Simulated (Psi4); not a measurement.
# AsH3 (arsine) at TPSS/cc-pVTZ

What is the vertical ionisation energy of AsH3 (arsine) at TPSS/cc-pVTZ? 

The calculation is run with Psi4 1.11.

1 further run of the same task is left out (set aside as unsound or not needed).

**Experimental background.**

From NIST CCCBDB, for the gas: dipole moment 0.2 D.

How close the calculation comes is told below.

## Step 1: Starting point

AsH3 has 4 atoms, charge 0, and is taken as a singlet. As SMILES, `[AsH3]`. The coordinates come from a PBE0-D4/def2-TZVP relaxation.

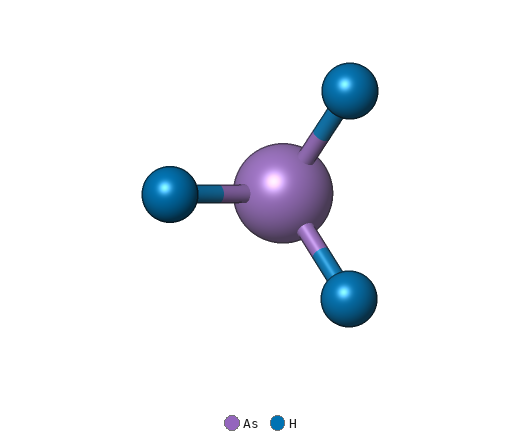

The structure, seen from a chosen angle (arsenic purple, hydrogen blue).

## Step 2: Energy and forces at TPSS/cc-pVTZ

File calc.py:

```python
import psi4

psi4.set_memory(1600000000)
psi4.set_num_threads(1)
psi4.core.set_output_file('psi4.out', False)

mol = psi4.geometry("""
0 1
As    -0.40780290     0.92143046    -0.65384524
H      0.66121517     1.19109438     2.00197586
H     -2.01822750    -1.33320178     0.11546227
H      1.76481523    -0.77951203    -1.46359288
units au
symmetry c1
""")

psi4.set_options({
    'basis': 'cc-pVTZ',
    'puream': True,
    'e_convergence': 1e-09,
    'd_convergence': 1e-08,
    'scf_type': 'pk',
    'dft_radial_points': 99,
    'dft_spherical_points': 590,
})

result, w = psi4.gradient('tpss', return_wfn=True)
psi4.oeprop(w, 'QUADRUPOLE', 'DIPOLE', 'WIBERG_LOWDIN_INDICES', title='TPSS')
print('gradient / Eh bohr^-1')
print(result.np.round(6))
print(f'energy = {w.energy():.10f} Eh')
```

The run is started by

```bash
$ python calc.py
```

psi4.out, cut to the lines that bear on the results:

```text
[...]
  Running in c1 symmetry.
[...]
  Nuclear repulsion =   35.153177912119610
[...]
  Multiplicity = 1
[...]
  Nalpha       = 18
  Nbeta        = 18
[...]
    Number of basis functions: 85
[...]
   @RKS iter   1: -2236.53979505785355   -1.81827e+00   2.52104e-02 DIIS/ADIIS
[...]
   @RKS iter   9: -2237.66305296314886   -2.13731e-11   3.65111e-09 DIIS
[...]
    Orbital Energies [Eh]
    ---------------------
    Doubly Occupied:
       1A   -424.804651     2A    -53.334482     3A    -47.639244
       4A    -47.639244     5A    -47.637760     6A     -6.796473
       7A     -4.869896     8A     -4.869896     9A     -4.864844
      10A     -1.512479    11A     -1.512479    12A     -1.508771
      13A     -1.508771    14A     -1.506812    15A     -0.590424
      16A     -0.337857    17A     -0.337854    18A     -0.252101
[...]
  @RKS Final Energy: -2237.66305296314886
   => Energetics <=
    Nuclear Repulsion Energy =             35.1531779121196095
    One-Electron Energy =               -3185.6440895381174414
    Two-Electron Energy =                 996.8988237306391511
    DFT Exchange-Correlation Energy =     -84.0709650677902545
    Empirical Dispersion Energy =           0.0000000000000000
    VV10 Nonlocal Energy =                  0.0000000000000000
    Total Energy =                      -2237.6630529631488571
[...]
  -Total Gradient:
     Atom            X                  Y                   Z
    ------   -----------------  -----------------  -----------------
       1        0.000880054977    -0.002012378073     0.001429794994
       2       -0.000498604471     0.000101038115    -0.001155745783
       3        0.000526426079     0.001069632226    -0.000438432383
       4       -0.000910698358     0.000847928663     0.000160086568
[...]
 Multipole Moments:
 ------------------------------------------------------------------------------------
     Multipole            Electronic (a.u.)      Nuclear  (a.u.)        Total (a.u.)
 ------------------------------------------------------------------------------------
 L = 1.  Multiply by 2.5417464519 to convert [e a0] to [Debye]
 Dipole X            :         -0.8275769            0.8719188            0.0443419
 Dipole Y            :          1.8699639           -1.9702011           -0.1002372
 Dipole Z            :         -1.3268566            1.3979791            0.0711225
 Magnitude           :                                                    0.1306603
 L = 2.  Multiply by 1.3450342976 to convert [e a0^2] to [Debye ang]
 Quadrupole XX       :        -23.1621890            8.4037419          -14.7584472
 Quadrupole XY       :          0.0256516            0.3429880            0.3686396
[...]
```

The script printed:

```text
gradient / Eh bohr^-1
[[ 0.00088  -0.002012  0.00143 ]
 [-0.000499  0.000101 -0.001156]
 [ 0.000526  0.00107  -0.000438]
 [-0.000911  0.000848  0.00016 ]]
energy = -2237.6630529631 Eh
```

Wall time 90 s (1 thread of Intel Xeon Platinum 8259CL at 2.50GHz (Skylake/Cascade Lake), shared host); peak memory 1.8 GiB.

## Step 3: The doublet cation

File job.in:

```
memory 1600 mb

molecule system {
  1 2
  As
  H 1 1.521686
  H 1 1.521665 2 91.98507
  H 1 1.52171 3 91.98753 2 92.058
  units angstrom
  symmetry c1
}

set {
  reference            uks
  puream               true
  e_convergence        1e-09
  d_convergence        1e-08
  scf_type             pk
  dft_radial_points    99
  dft_spherical_points 590
  maxiter              100
}

result, w = gradient('tpss/cc-pVTZ', return_wfn=True)
oeprop(w, 'MULLIKEN_CHARGES', 'QUADRUPOLE', 'MAYER_INDICES', title='TPSS')
```

The run is started by

```bash
$ psi4 -i job.in -o job.out -n 1
```

job.out, cut to the lines that bear on the results:

```text
[...]
  Running in c1 symmetry.
[...]
  Nuclear repulsion =   35.153178369028240
[...]
  Multiplicity = 2
[...]
  Nalpha       = 18
  Nbeta        = 17
[...]
    Number of basis functions: 85
[...]
   @UKS iter   1: -2236.42059106439137   -1.69907e+00   2.34248e-02 DIIS/ADIIS
[...]
   @UKS iter  10: -2237.27981972154976   -2.95586e-11   6.03189e-09 DIIS
[...]
   @S^2 Observed:                7.522034262E-01
[...]
  @UKS Final Energy: -2237.27981972154976
   => Energetics <=
    Nuclear Repulsion Energy =             35.1531783690282396
    One-Electron Energy =               -3173.8828087327892717
    Two-Electron Energy =                 985.2401698481395442
    DFT Exchange-Correlation Energy =     -83.7903592059281976
    Empirical Dispersion Energy =           0.0000000000000000
    VV10 Nonlocal Energy =                  0.0000000000000000
    Total Energy =                      -2237.2798197215497567
[...]
  -Total Gradient:
     Atom            X                  Y                   Z
    ------   -----------------  -----------------  -----------------
       1        0.034411806848    -0.033182097050    -0.032060192220
       2       -0.016590606062     0.016006248273     0.000069152037
       3       -0.016590182034     0.000616457166     0.015994960497
       4       -0.001227770821     0.016556301003     0.015993083229
[...]
 Multipole Moments:
 ------------------------------------------------------------------------------------
     Multipole            Electronic (a.u.)      Nuclear  (a.u.)        Total (a.u.)
 ------------------------------------------------------------------------------------
 L = 1.  Multiply by 2.5417464519 to convert [e a0] to [Debye]
 Dipole X            :          1.3918169           -1.5351645           -0.1433476
 Dipole Y            :         -1.3426513            1.4809244            0.1382730
 Dipole Z            :         -1.2969628            1.4305289            0.1335662
 Magnitude           :                                                    0.2398080
 L = 2.  Multiply by 1.3450342976 to convert [e a0^2] to [Debye ang]
 Quadrupole XX       :        -19.0453200            8.0849027          -10.9604173
 Quadrupole XY       :         -0.6628722            0.4544085           -0.2084636
[...]
```

Wall time 1.8 min (1 thread of Intel Xeon Platinum 8259CL at 2.50GHz (Skylake/Cascade Lake), shared host); peak memory 1.8 GiB.

## Step 4: What came out

At TPSS/cc-pVTZ:

| quantity | value |
| --- | --- |
| singlet AsH3: total energy | -2237.66305 Eh |
| singlet AsH3: dipole moment | 0.33 D |
| singlet AsH3: HOMO energy | -6.86 eV |
| singlet AsH3: LUMO energy | -0.16 eV |
| singlet AsH3: HOMO–LUMO gap | 6.70 eV |
| singlet AsH3: largest force on an atom | 0.135 eV/Å |
| doublet cation: total energy | -2237.27982 Eh |
| doublet cation: HOMO energy (highest over α and β) | -15.89 eV |
| doublet cation: LUMO energy (lowest over α and β) | -13.96 eV |
| doublet cation: ⟨S²⟩ | 0.752 |
| doublet cation: largest force on an atom | 2.960 eV/Å |
| vertical ionisation energy (to the doublet cation) | 10.428 eV |

**Reading.** The vertical ionisation energy comes to 10.43 eV (240 kcal/mol). The negative HOMO energy of the first species, 6.86 eV, lies 3.57 eV below that difference. At TPSS/cc-pVTZ: Experiment gives 0.20 D for the dipole moment (NIST CCCBDB), so the computed value is 0.13 D (66 %) too high.
